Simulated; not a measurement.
# ScAg2: substituted relatives, part 2 of 3

What happens to the structure of ScAg2 under Ag → K? Each swap replaces an element on all its sites; cell and atoms are relaxed again.

DFT PBE, scalar-relativistic, plane waves, PAW. Earlier steps stand in the parts before.

## 6. A loose first relaxation (K2Sc)

input.yaml: that of step 5 with these lines changed.

```diff
@@ -21 +21,6 @@
   eigenvalues: true
+relax:
+  adjacent_minimum: "off"
+  f_tol: 0.05
+  max_steps: 60
+  cell: { stress_tol: 0.5 }
```

Output:

```text
Warning: RAYON_NUM_THREADS=1 ignored (pool sized by the plan → 1); use --threads N
basis.fft_grid_basis auto: the FFT boxes are laid along the combinations [[1, 0, 1], [0, 1, 1], [0, 0, 1]] of the cell's own vectors, 4.175, 4.175 and 6.019 Å long. The dense box has 30×30×45 points. Along the cell's own vectors, as sized, it would have 45×45×45, 2.25 times as many. Of the 16 symmetry operations that the crystal satisfies within crystal.symmetry.tolerance (time reversal apart; of a slab, those that keep its plane) the dense box along the cell's own vectors carries 16, and the one as laid loses 12 of those. basis.fft_grid_basis: typed keeps the cell's own vectors: state it where this run's energies or levels are differenced outside the engine with another run's, or held beside a run that keeps those vectors.
Engine: dft, aarch64-unknown-linux-gnu
Pseudopotentials: kind: paw
Pseudopotential: Sc, paw, valence charge 11, recommended cutoff 420 eV (normal), Sc.paw
Pseudopotential: K, paw, valence charge 9, recommended cutoff 420 eV (normal), K.paw
Functional definition: PBE
  parameter kappa = 0.804
  parameter beta = 0.06672455060314922
  exchange = pbe_x(kappa = kappa, mu = beta*pi^2/3)
  correlation = pbe_c(beta = beta)
Crystal: 3 atoms, lattice volume = 91.419 Å³
Basis set: ecut = 420 eV, 1741 PW (Γ), FFT grids on a1+a3, a2+a3, a3, exchange–correlation on 60×60×90 points (8 copies of the dense FFT grid, shifted against one another)
Bands: 19, of which v1, the nominal top of the filled ones, is band 15 counted from 1 (14 counted from 0)
Symmetry: 16 space group operations
Space group: I4/mmm (ITA 139), of the structure as read, at distance tolerance 4.5e-5 Å
k-points: 30 of 216
Non-local potential: Sc, projectors of the file, l = 0: 3, l = 1: 2, l = 2: 3, l = 3: 1
Non-local potential: K, projectors of the file, l = 0: 3, l = 1: 2, l = 2: 2
PAW form: soft (Blöchl's): semilocal exchange-correlation on the pseudo side does not see the compensation charge
PAW one-centre angular grid: Sc, 590 points (default); XC on 64 Gauss nodes
PAW one-centre angular grid: K, 110 points (default); XC on 64 Gauss nodes
Initial density: superposition of atomic densities (neutral atoms: chi_scale 0, normalization atom), corrected by the library's trained network
Initial wavefunctions: pseudopotential atomic-orbital guess
Functional: x = pbe(κ = 0.804, μ = 0.2195149727645171), c = pbe(β = 0.06672455060314922)
SCF iter   1: F=—  HF=-5207.953499 eV  |F-HF|=—  |Δ(HF+E_count)|=         —  Δρ=4.36e-3  dr2=1.86e-2  ethr=1.77e-3  ⟨swp⟩=5.1  Hψ=2689  notcnv=0
preconditioner: auto → Kerker (q_TF=auto, 2.253 Å⁻¹)  [metal: Δε(μ)=0.028 eV  Ē_g=11.551 eV  σ=0.100 eV  W_gap=0.16  n_scr=14 (ndim 8)  ℏωp=16.0 eV  f_vac=0.000  D(μ)=4.73/eV (n_scr^D=36)]
SCF iter   2: F=—  HF=-5207.949614 eV  |F-HF|=—  |Δ(HF+E_count)|=   3.88e-3  Δρ=1.86e-3  dr2=3.62e-3  ethr=6.42e-5  ⟨swp⟩=1.0  Hψ=810  notcnv=0
SCF iter   3: F=—  HF=-5207.949448 eV  |F-HF|=—  |Δ(HF+E_count)|=   1.67e-4  Δρ=6.00e-4  dr2=4.82e-4  ethr=1.25e-5  ⟨swp⟩=1.7  Hψ=593  notcnv=0
SCF iter   4: F=—  HF=-5207.949468 eV  |F-HF|=—  |Δ(HF+E_count)|=   2.03e-5  Δρ=2.50e-4  dr2=7.00e-5  ethr=1.66e-6  ⟨swp⟩=1.9  Hψ=626  notcnv=0
SCF iter   5: F=—  HF=-5207.949485 eV  |F-HF|=—  |Δ(HF+E_count)|=   1.74e-5  Δρ=5.97e-5  dr2=4.51e-6  ethr=2.41e-7  ⟨swp⟩=2.1  Hψ=852  notcnv=0
SCF iter   6: F=—  HF=-5207.949486 eV  |F-HF|=—  |Δ(HF+E_count)|=   9.86e-7  Δρ=1.33e-5  dr2=2.86e-7  ethr=1.56e-8  ⟨swp⟩=2.1  Hψ=669  notcnv=0
SCF iter   7: F=-5207.949486 eV  HF=-5207.949486 eV  |F-HF|=5.99e-9  |Δ(HF+E_count)|=   3.78e-8  Δρ=4.18e-6  dr2=2.80e-8  ethr=3.45e-10  ⟨swp⟩=4.3  Hψ=2005  notcnv=0
SCF 1 converged in 7 iterations: F = -5207.949486 eV  dr2 = 2.80e-8
relax step   1: F+E_penalty+E_count = -5207.94948633 eV  Δ(F+E_penalty+E_count) = +0.000e0 eV  max|allowed force component| = 2.022e-2 eV/Å  Δτ_max = 0.0000 Å  P = +8.828 GPa  Ω = 91.419 Å³  (7 SCF iters, dr2 threshold 1.00e-7 eV, accepted)
Crystal: 3 atoms, lattice volume = 101.983 Å³
Basis set: ecut = 420 eV, 2003 PW (Γ), FFT grids on a1+a3, a2+a3, a3, exchange–correlation on 60×60×90 points (8 copies of the dense FFT grid, shifted against one another)
Initial density: handed on by an earlier stage of this run
Initial wavefunctions: those handed on with the density
iter 1 solved again at ethr=1.21e-4 eV; its pass at ethr=3.10e-3 eV (dr2=3.52e-2 eV) is discarded
SCF iter   1: F=—  HF=-5208.447769 eV  |F-HF|=—  |Δ(HF+E_count)|=         —  Δρ=3.51e-3  dr2=3.45e-2  ethr=1.21e-4  ⟨swp⟩=1.0  Hψ=3113  notcnv=0
preconditioner: auto → Kerker (q_TF=auto, 2.212 Å⁻¹)  [metal: Δε(μ)=0.028 eV  Ē_g=11.451 eV  σ=0.100 eV  W_gap=0.16  n_scr=14 (ndim 8)  ℏωp=15.2 eV  f_vac=0.000  D(μ)=5.51/eV (n_scr^D=44)]
SCF iter   2: F=—  HF=-5208.443749 eV  |F-HF|=—  |Δ(HF+E_count)|=   4.02e-3  Δρ=1.85e-3  dr2=8.14e-3  ethr=1.19e-4  ⟨swp⟩=2.0  Hψ=714  notcnv=0
SCF iter   3: F=—  HF=-5208.442442 eV  |F-HF|=—  |Δ(HF+E_count)|=   1.31e-3  Δρ=1.04e-3  dr2=3.35e-3  ethr=2.81e-5  ⟨swp⟩=1.9  Hψ=613  notcnv=0
SCF iter   4: F=—  HF=-5208.441806 eV  |F-HF|=—  |Δ(HF+E_count)|=   6.37e-4  Δρ=3.35e-4  dr2=1.51e-4  ethr=1.15e-5  ⟨swp⟩=2.0  Hψ=652  notcnv=0
SCF iter   5: F=—  HF=-5208.441803 eV  |F-HF|=—  |Δ(HF+E_count)|=   2.73e-6  Δρ=9.49e-5  dr2=1.55e-5  ethr=5.22e-7  ⟨swp⟩=1.8  Hψ=608  notcnv=0
SCF iter   6: F=—  HF=-5208.441805 eV  |F-HF|=—  |Δ(HF+E_count)|=   1.76e-6  Δρ=2.61e-5  dr2=9.22e-7  ethr=5.34e-8  ⟨swp⟩=2.8  Hψ=899  notcnv=0
SCF iter   7: F=-5208.441805 eV  HF=-5208.441805 eV  |F-HF|=2.36e-8  |Δ(HF+E_count)|=   4.45e-9  Δρ=6.61e-6  dr2=9.07e-8  ethr=1.03e-9  ⟨swp⟩=5.1  Hψ=2239  notcnv=0
SCF 2 converged in 7 iterations: F = -5208.441805 eV  dr2 = 9.07e-8
relax step   2: F+E_penalty+E_count = -5208.44180455 eV  Δ(F+E_penalty+E_count) = -4.923e-1 eV  max|allowed force component| = 3.400e-2 eV/Å  Δτ_max = 0.0026 Å  P = +5.633 GPa  Ω = 101.983 Å³  energy of the carried Pulay correction = -6.494e-4 eV  (7 SCF iters, dr2 threshold 3.00e-7 eV, accepted)
Crystal: 3 atoms, lattice volume = 112.576 Å³
Basis set: ecut = 420 eV, 2195 PW (Γ), FFT grids on a1+a3, a2+a3, a3, exchange–correlation on 60×60×90 points (8 copies of the dense FFT grid, shifted against one another)
iter 1 solved again at ethr=5.49e-5 eV; its pass at ethr=3.10e-3 eV (dr2=1.59e-2 eV) is discarded
SCF iter   1: F=—  HF=-5208.761007 eV  |F-HF|=—  |Δ(HF+E_count)|=         —  Δρ=2.56e-3  dr2=1.56e-2  ethr=5.49e-5  ⟨swp⟩=1.0  Hψ=3204  notcnv=0
preconditioner: auto → Kerker (q_TF=auto, 2.176 Å⁻¹)  [metal: Δε(μ)=0.026 eV  Ē_g=1.556 eV  σ=0.100 eV  W_gap=0.15  n_scr=22 (ndim 8)  ℏωp=7.8 eV  f_vac=0.000  D(μ)=5.95/eV (n_scr^D=60)]
SCF iter   2: F=—  HF=-5208.759589 eV  |F-HF|=—  |Δ(HF+E_count)|=   1.42e-3  Δρ=1.40e-3  dr2=5.94e-3  ethr=5.36e-5  ⟨swp⟩=1.0  Hψ=570  notcnv=0
SCF iter   3: F=—  HF=-5208.758647 eV  |F-HF|=—  |Δ(HF+E_count)|=   9.42e-4  Δρ=4.10e-4  dr2=4.75e-4  ethr=2.05e-5  ⟨swp⟩=2.0  Hψ=639  notcnv=0
SCF iter   4: F=—  HF=-5208.758560 eV  |F-HF|=—  |Δ(HF+E_count)|=   8.68e-5  Δρ=1.45e-4  dr2=3.19e-5  ethr=1.64e-6  ⟨swp⟩=2.0  Hψ=646  notcnv=0
SCF iter   5: F=—  HF=-5208.758559 eV  |F-HF|=—  |Δ(HF+E_count)|=   1.74e-6  Δρ=3.62e-5  dr2=2.52e-6  ethr=1.10e-7  ⟨swp⟩=2.0  Hψ=915  notcnv=0
SCF iter   6: F=-5208.758559 eV  HF=-5208.758559 eV  |F-HF|=4.95e-8  |Δ(HF+E_count)|=   2.40e-7  Δρ=8.13e-6  dr2=1.77e-7  ethr=1.03e-9  ⟨swp⟩=5.5  Hψ=2528  notcnv=0
SCF 3 converged in 6 iterations: F = -5208.758559 eV  dr2 = 1.77e-7
relax step   3: F+E_penalty+E_count = -5208.75855874 eV  Δ(F+E_penalty+E_count) = -3.168e-1 eV  max|allowed force component| = 2.437e-2 eV/Å  Δτ_max = 0.0101 Å  P = +3.413 GPa  Ω = 112.576 Å³  energy of the carried Pulay correction = -1.236e-3 eV  (6 SCF iters, dr2 threshold 3.00e-7 eV, accepted)
[... from here on, the SCF cycles and remarks between the steps are left out ...]
relax step   4: F+E_penalty+E_count = -5208.94524562 eV  Δ(F+E_penalty+E_count) = -1.867e-1 eV  max|allowed force component| = 2.376e-2 eV/Å  Δτ_max = 0.0102 Å  P = +1.845 GPa  Ω = 122.858 Å³  energy of the carried Pulay correction = -1.752e-3 eV  (6 SCF iters, dr2 threshold 3.00e-7 eV, accepted)
relax step   5: F+E_penalty+E_count = -5209.03766112 eV  Δ(F+E_penalty+E_count) = -9.242e-2 eV  max|allowed force component| = 1.976e-2 eV/Å  Δτ_max = 0.0153 Å  P = +0.711 GPa  Ω = 132.258 Å³  energy of the carried Pulay correction = -2.188e-3 eV  (6 SCF iters, dr2 threshold 3.00e-7 eV, accepted)
relax step   6: F+E_penalty+E_count = -5209.06416126 eV  Δ(F+E_penalty+E_count) = -2.650e-2 eV  max|allowed force component| = 8.476e-3 eV/Å  Δτ_max = 0.0214 Å  P = -0.088 GPa  Ω = 139.424 Å³  energy of the carried Pulay correction = -2.503e-3 eV  (6 SCF iters, dr2 threshold 3.00e-7 eV, accepted)
relax step   7: F+E_penalty+E_count = -5209.06586518 eV  Δ(F+E_penalty+E_count) = -1.704e-3 eV  max|allowed force component| = 2.129e-3 eV/Å  Δτ_max = 0.0061 Å  P = -0.090 GPa  Ω = 139.129 Å³  energy of the carried Pulay correction = -2.494e-3 eV  (7 SCF iters, accepted)
relax step   8: F+E_penalty+E_count = -5209.10559374 eV  Δ(F+E_penalty+E_count) = -3.973e-2 eV  max|allowed force component| = 5.670e-3 eV/Å  Δτ_max = 0.0000 Å  P = +0.371 GPa  Ω = 139.129 Å³  stress off target by 1.04e0 GPa  SCF on the basis re-selected at this cell (its energy is not comparable with the rows above)  (7 SCF iters)
relax step   9: F+E_penalty+E_count = -5209.13595427 eV  Δ(F+E_penalty+E_count) = -3.036e-2 eV  max|allowed force component| = 3.715e-2 eV/Å  Δτ_max = 0.0085 Å  P = +0.201 GPa  Ω = 140.866 Å³  energy of the carried Pulay correction = -8.495e-5 eV  (6 SCF iters, dr2 threshold 3.00e-7 eV, accepted)
relax step  10: F+E_penalty+E_count = -5209.16354127 eV  Δ(F+E_penalty+E_count) = -2.759e-2 eV  max|allowed force component| = 3.765e-2 eV/Å  Δτ_max = 0.0477 Å  P = +0.180 GPa  Ω = 142.234 Å³  energy of the carried Pulay correction = -1.542e-4 eV  (6 SCF iters, dr2 threshold 3.00e-7 eV, accepted)
relax step  11: F+E_penalty+E_count = -5209.19748952 eV  Δ(F+E_penalty+E_count) = -3.395e-2 eV  max|allowed force component| = 2.528e-2 eV/Å  Δτ_max = 0.0002 Å  P = +0.208 GPa  Ω = 141.279 Å³  energy of the carried Pulay correction = -1.343e-4 eV  (7 SCF iters, dr2 threshold 3.00e-7 eV, accepted)
relax step  12: F+E_penalty+E_count = -5209.23287442 eV  Δ(F+E_penalty+E_count) = -3.538e-2 eV  max|allowed force component| = 1.666e-2 eV/Å  Δτ_max = 0.0103 Å  P = +0.096 GPa  Ω = 141.739 Å³  energy of the carried Pulay correction = -1.686e-4 eV  (6 SCF iters, dr2 threshold 3.00e-7 eV, accepted)
relax step  13: F+E_penalty+E_count = -5209.27247217 eV  Δ(F+E_penalty+E_count) = -3.960e-2 eV  max|allowed force component| = 6.423e-3 eV/Å  Δτ_max = 0.0103 Å  P = +0.088 GPa  Ω = 141.046 Å³  energy of the carried Pulay correction = -1.585e-4 eV  (6 SCF iters, dr2 threshold 3.00e-7 eV, accepted)
relax step  14: F+E_penalty+E_count = -5209.31239180 eV  Δ(F+E_penalty+E_count) = -3.992e-2 eV  max|allowed force component| = 3.220e-3 eV/Å  Δτ_max = 0.0056 Å  P = +0.058 GPa  Ω = 139.828 Å³  energy of the carried Pulay correction = -1.275e-4 eV  (6 SCF iters, dr2 threshold 3.00e-7 eV, accepted)
relax step  15: F+E_penalty+E_count = -5209.35023228 eV  Δ(F+E_penalty+E_count) = -3.784e-2 eV  max|allowed force component| = 3.899e-3 eV/Å  Δτ_max = 0.0036 Å  P = +0.069 GPa  Ω = 137.146 Å³  energy of the carried Pulay correction = -3.670e-5 eV  (6 SCF iters, dr2 threshold 3.00e-7 eV, accepted)
relax step  16: F+E_penalty+E_count = -5209.37616650 eV  Δ(F+E_penalty+E_count) = -2.593e-2 eV  max|allowed force component| = 4.409e-3 eV/Å  Δτ_max = 0.0029 Å  P = +0.036 GPa  Ω = 133.879 Å³  energy of the carried Pulay correction = +8.252e-5 eV  (6 SCF iters, dr2 threshold 3.00e-7 eV, accepted)
relax step  17: F+E_penalty+E_count = -5209.37956405 eV  Δ(F+E_penalty+E_count) = -3.398e-3 eV  max|allowed force component| = 1.908e-2 eV/Å  Δτ_max = 0.0075 Å  P = -0.030 GPa  Ω = 130.856 Å³  energy of the carried Pulay correction = +1.976e-4 eV  (8 SCF iters, accepted)
relax step  18: F+E_penalty+E_count = -5209.47210630 eV  Δ(F+E_penalty+E_count) = -9.254e-2 eV  max|allowed force component| = 1.876e-2 eV/Å  Δτ_max = 0.0000 Å  P = +0.787 GPa  Ω = 130.856 Å³  stress off target by 2.06e0 GPa  SCF on the basis re-selected at this cell (its energy is not comparable with the rows above)  (7 SCF iters)
relax step  19: F+E_penalty+E_count = -5209.51178509 eV  Δ(F+E_penalty+E_count) = -3.968e-2 eV  max|allowed force component| = 4.467e-2 eV/Å  Δτ_max = 0.0264 Å  P = +0.361 GPa  Ω = 136.448 Å³  energy of the carried Pulay correction = -2.273e-4 eV  (6 SCF iters, dr2 threshold 3.00e-7 eV, accepted)
relax step  20: F+E_penalty+E_count = -5209.54192319 eV  Δ(F+E_penalty+E_count) = -3.014e-2 eV  max|allowed force component| = 1.167e-1 eV/Å  Δτ_max = 0.0484 Å  P = +0.123 GPa  Ω = 136.451 Å³  energy of the carried Pulay correction = -2.341e-4 eV  (7 SCF iters, dr2 threshold 3.00e-7 eV, accepted)
relax step  21: F+E_penalty+E_count = -5209.57689217 eV  Δ(F+E_penalty+E_count) = -3.497e-2 eV  max|allowed force component| = 6.477e-2 eV/Å  Δτ_max = 0.0677 Å  P = +0.423 GPa  Ω = 135.426 Å³  energy of the carried Pulay correction = -2.013e-4 eV  (7 SCF iters, dr2 threshold 3.00e-7 eV, accepted)
relax step  22: F+E_penalty+E_count = -5209.59936775 eV  Δ(F+E_penalty+E_count) = -2.248e-2 eV  max|allowed force component| = 3.659e-3 eV/Å  Δτ_max = 0.0145 Å  P = +0.216 GPa  Ω = 136.423 Å³  energy of the carried Pulay correction = -2.463e-4 eV  (7 SCF iters, dr2 threshold 3.00e-7 eV, accepted)
relax step  23: F+E_penalty+E_count = -5209.61004059 eV  Δ(F+E_penalty+E_count) = -1.067e-2 eV  max|allowed force component| = 2.849e-3 eV/Å  Δτ_max = 0.0142 Å  P = +0.084 GPa  Ω = 138.185 Å³  energy of the carried Pulay correction = -3.197e-4 eV  (6 SCF iters, dr2 threshold 3.00e-7 eV, accepted)
relax step  24: F+E_penalty+E_count = -5209.61174801 eV  Δ(F+E_penalty+E_count) = -1.707e-3 eV  max|allowed force component| = 5.883e-4 eV/Å  Δτ_max = 0.0058 Å  P = +0.005 GPa  Ω = 139.099 Å³  energy of the carried Pulay correction = -3.579e-4 eV  (7 SCF iters, accepted)
Basis set: ecut = 420 eV, 2711 PW (Γ), FFT grids on a1+a3, a2+a3, a3, exchange–correlation on 50×50×144 points (8 copies of the dense FFT grid, shifted against one another)
iter 1 solved again at ethr=4.98e-7 eV; its pass at ethr=3.10e-3 eV (dr2=1.44e-4 eV) is discarded
SCF iter   1: F=—  HF=-5209.613705 eV  |F-HF|=—  |Δ(HF+E_count)|=         —  Δρ=1.23e-4  dr2=3.11e-6  ethr=4.98e-7  ⟨swp⟩=3.0  Hψ=4325  notcnv=0
preconditioner: auto → Kerker (q_TF=auto, 2.101 Å⁻¹)  [metal: Δε(μ)=0.018 eV  Ē_g=1.706 eV  σ=0.100 eV  W_gap=0.10  n_scr=22 (ndim 8)  ℏωp=7.0 eV  f_vac=0.000  D(μ)=5.28/eV (n_scr^D=44)]
SCF iter   2: F=—  HF=-5209.613647 eV  |F-HF|=—  |Δ(HF+E_count)|=   5.87e-5  Δρ=6.34e-5  dr2=8.37e-7  ethr=1.07e-8  ⟨swp⟩=2.2  Hψ=985  notcnv=0
SCF iter   3: F=—  HF=-5209.613650 eV  |F-HF|=—  |Δ(HF+E_count)|=   3.13e-6  Δρ=4.85e-6  dr2=2.04e-8  ethr=2.89e-9  ⟨swp⟩=2.0  Hψ=975  notcnv=0
SCF iter   4: F=—  HF=-5209.613650 eV  |F-HF|=—  |Δ(HF+E_count)|=   1.17e-8  Δρ=8.87e-7  dr2=5.86e-9  ethr=7.04e-11  ⟨swp⟩=2.1  Hψ=764  notcnv=0
iter 5 did not close the SCF: its close was put off for the readings that it lacked (scf_convergence_deferred on its scf_iter line)
SCF iter   5: F=-5209.613650 eV  HF=-5209.613650 eV  |F-HF|=3.97e-10  |Δ(HF+E_count)|=  2.31e-10  Δρ=3.65e-7  dr2=7.34e-10  ethr=2.02e-11  ⟨swp⟩=1.3  Hψ=578  notcnv=0
SCF iter   6: F=-5209.613650 eV  HF=-5209.613650 eV  |F-HF|=2.18e-11  |Δ(HF+E_count)|=  7.82e-11  Δρ=1.21e-7  dr2=5.92e-11  ethr=2.53e-12  ⟨swp⟩=2.0  Hψ=1680  notcnv=0
SCF 25 converged in 6 iterations: F = -5209.613650 eV  dr2 = 5.92e-11
relax step  25: F+E_penalty+E_count = -5209.61364995 eV  Δ(F+E_penalty+E_count) = -1.902e-3 eV  max|allowed force component| = 4.972e-4 eV/Å  Δτ_max = 0.0000 Å  P = +0.032 GPa  Ω = 139.099 Å³  stress off target by 7.59e-2 GPa  SCF on the basis re-selected at this cell (its energy is not comparable with the rows above)  (6 SCF iters)
basis re-selected at this cell: Δ(F+E_penalty+E_count) = -1.902e-3 eV, ΔP = +0.027 GPa vs the last step (what re-selecting the basis moved, of the pressure what is left beyond the Pulay correction that the steps carried, after the strain that the cell walked since its last selection, with what the two solves' SCF thresholds leave and, on support functions, any second-order correction that the steps lacked; it is no measure of the basis error at this ecutwfc). The dense FFT grid was sized anew with the basis: this SCF ran on 25×25×72 points, the steps before it on 27×27×64, so part of this shift can come from that change (see relax.cell in the input reference). This SCF's stress stands 7.59e-2 GPa from its target on what of the cell is left free (relax.cell.stress_tol is 5.00e-1 GPa) and its largest allowed force component is 4.97e-4 eV/Å (relax.f_tol is 5.00e-2 eV/Å): within both
SCF converged after 6 iterations
Free energy (F): -5209.613650 eV
Harris-Foulkes:  -5209.613650 eV  (|F-HF|=2.18e-11)
Internal energy: -5209.587244 eV  (E = F + TS)
E sigma→0 (E₀):  -5209.600447 eV
Entropy (-TS):   -0.026406 eV (-8.802 meV/atom)
Fermi energy:    3.939803 eV
--- Per-component energies (eV) ---
  E_band       = -477.399894
  E_kinetic    = 762.347514
  E_local      = -2556.794234  (includes V_loc(G=0)·N_el)
  E_nonlocal   = 110.450897
  E_hartree    = 916.947710
  E_xc         = -370.371593
  E_vxc        = -453.235339  (∫ρ·V_xc dr)
  E_paw        = -2519.347158  (= ΣΔE_a)
  E_vpaw       = -174.064155  (= ΣTr[D̂ρ^β])
  E_aug_tail   = 0.000003  (compensation charges beyond the density's cutoff)
  E_ewald      = -1552.820383
  E_smearing   = -0.026406  (= −TS)
  E_closure    = 0.000000  (closes the sum)
  Σ components = -5209.613650   (vs F -5209.613650, Δ=0.00e0)
--- Forces (eV/Å), atoms counted from 1 ---
  atom   1  Sc     0.00000000     0.00000000    -0.00000000
  atom   2  K     -0.00000000    -0.00000000     0.00049722
  atom   3  K      0.00000000    -0.00000000    -0.00049722
  max |Σ_I F_I| component: 7.59e-19 eV/Å
--- Stress (GPa, compression-positive) ---
        0.010000       0.000000       0.000000
        0.000000       0.010000       0.000000
       -0.000000       0.000000       0.075942
  P = ⅓ Tr σ = 0.0320 GPa (0.320 kbar)
--- Band table (eV; the first three rows and the last of 30) ---
  k-point 0: bands = ["-46.8296", "-27.7736", "-27.7720", "-25.4609", "-25.3629", "-25.3629", "-11.2547", "-11.2144", "-11.1353", "-11.1353", "-11.1317", "-11.1317", "0.5296", "2.4375", "2.6570", "3.8949", "4.2251", "5.2446", "5.2446"]
  k-point 1: bands = ["-46.8277", "-27.7584", "-27.7572", "-25.4583", "-25.3761", "-25.3756", "-11.2294", "-11.2238", "-11.2189", "-11.2132", "-11.2084", "-11.1944", "1.2189", "3.0664", "3.1940", "4.1157", "4.3636", "4.9487", "5.1071"]
  k-point 2: bands = ["-46.8239", "-27.7283", "-27.7279", "-25.4531", "-25.4015", "-25.4010", "-11.3757", "-11.3699", "-11.3654", "-11.3582", "-11.1709", "-11.1605", "2.9174", "3.9423", "4.0914", "4.4224", "4.7577", "4.7975", "5.0590"]
  k-point 29: bands = ["-46.8296", "-27.7736", "-27.7719", "-25.4609", "-25.3629", "-25.3629", "-11.2522", "-11.2169", "-11.1353", "-11.1353", "-11.1318", "-11.1318", "0.6249", "1.8013", "3.4467", "3.8945", "4.2733", "5.2449", "5.2449"]
--- Relaxed structure (22 steps of the walk, 22 accepted, 3 SCFs on fresh bases) ---
  F+E_penalty+E_count = -5209.61364995 eV   max|allowed force component| = 4.972e-4 eV/Å   (the final SCF, on the basis selected at the relaxed cell)
  cell:  # Å, volume = 139.0989 Å³
    - [-1.8373978710243963, 1.8373978710243963, 10.300479254947994]
    - [1.8373978710243963, -1.8373978710243963, 10.300479254947994]
    - [1.8373978710243963, 1.8373978710243963, -10.300479254947994]
  atoms:
    - { symbol: Sc, position: [-5.787837158058691e-19, -5.787837158058692e-19, -6.855148707437988e-35] }
    - { symbol: K, position: [0.650038657188312, 0.650038657188312, 8.075250665925776e-35] }
    - { symbol: K, position: [0.3499613428116881, 0.3499613428116881, 1.3452858723848782e-35] }
```

Run time: 1.7 min. Hardware: 1 thread of an Arm CPU, shared host; peak memory 0.4 GiB.

Relaxation path:

| step | energy from step 1 (eV/cell) | largest force component (eV/Å) | pressure (GPa) | volume (Å³) |
| --- | --- | --- | --- | --- |
| 1 | 0.0000 | 0.0202 | 8.83 | 91.42 |
| 2 | -0.4923 | 0.0340 | 5.63 | 101.98 |
| 3 | -0.8091 | 0.0244 | 3.41 | 112.58 |
| 4 | -0.9958 | 0.0238 | 1.84 | 122.86 |
| 5 | -1.0882 | 0.0198 | 0.71 | 132.26 |
| 6 | -1.1147 | 0.0085 | -0.09 | 139.42 |
| 7 | -1.1164 | 0.0021 | -0.09 | 139.13 |
| 8 | -1.1561 | 0.0057 | 0.37 | 139.13 |
| 9 | -1.1865 | 0.0372 | 0.20 | 140.87 |
| 10 | -1.2141 | 0.0376 | 0.18 | 142.23 |
| 11 | -1.2480 | 0.0253 | 0.21 | 141.28 |
| 12 | -1.2834 | 0.0167 | 0.10 | 141.74 |
| 13 | -1.3230 | 0.0064 | 0.09 | 141.05 |
| 14 | -1.3629 | 0.0032 | 0.06 | 139.83 |
| 15 | -1.4007 | 0.0039 | 0.07 | 137.15 |
| 16 | -1.4267 | 0.0044 | 0.04 | 133.88 |
| 17 | -1.4301 | 0.0191 | -0.03 | 130.86 |
| 18 | -1.5226 | 0.0188 | 0.79 | 130.86 |
| 19 | -1.5623 | 0.0447 | 0.36 | 136.45 |
| 20 | -1.5924 | 0.1167 | 0.12 | 136.45 |
| 21 | -1.6274 | 0.0648 | 0.42 | 135.43 |
| 22 | -1.6499 | 0.0037 | 0.22 | 136.42 |
| 23 | -1.6606 | 0.0028 | 0.08 | 138.18 |
| 24 | -1.6623 | 0.0006 | 0.00 | 139.10 |
| 25 | -1.6642 | 0.0005 | 0.03 | 139.10 |

Step 1 is the start. Steps 8, 18, 25 each repeat the geometry before them on a plane-wave basis chosen anew, so the energy can jump there without any move.

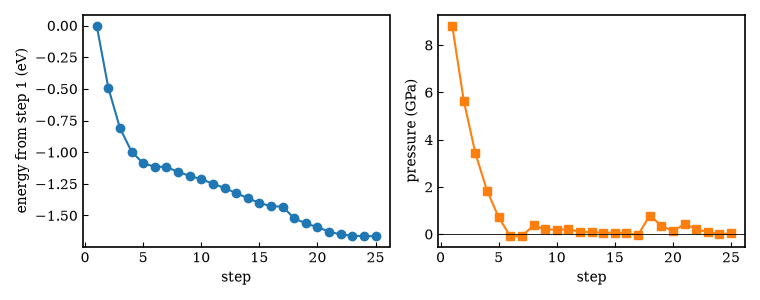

Energy and pressure along the relaxation.

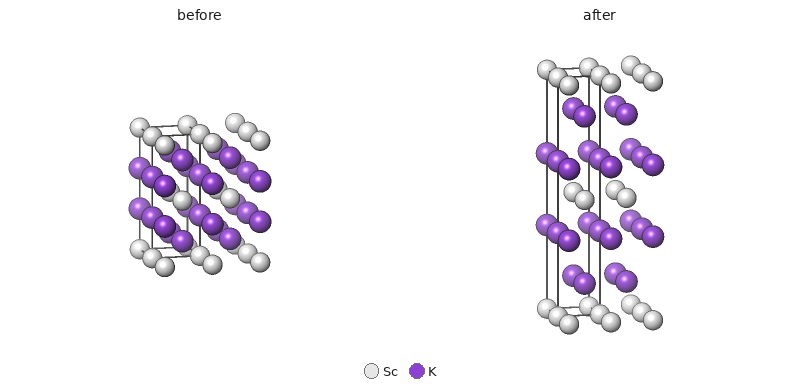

Before and after, at one scale.

Lengths and angles in the start's conventional setting:

|  | before | after | change |
| --- | --- | --- | --- |
| a (Å) | 4.175 | 3.675 | -12.0 % |
| b (Å) | 4.175 | 3.675 | -12.0 % |
| c (Å) | 10.490 | 20.601 | +96.4 % |
| volume (Å³/atom) | 30.47 | 46.37 | +52.2 % |
| shortest distance (Å) | 3.429 | 3.675 | +7.2 % |
| space group (0.01 Å) | I4/mmm | I4/mmm | same |

Forces and stress were held to the start's 16 operations: a distortion of lower symmetry was not tested.

[end of part 2 of 3]
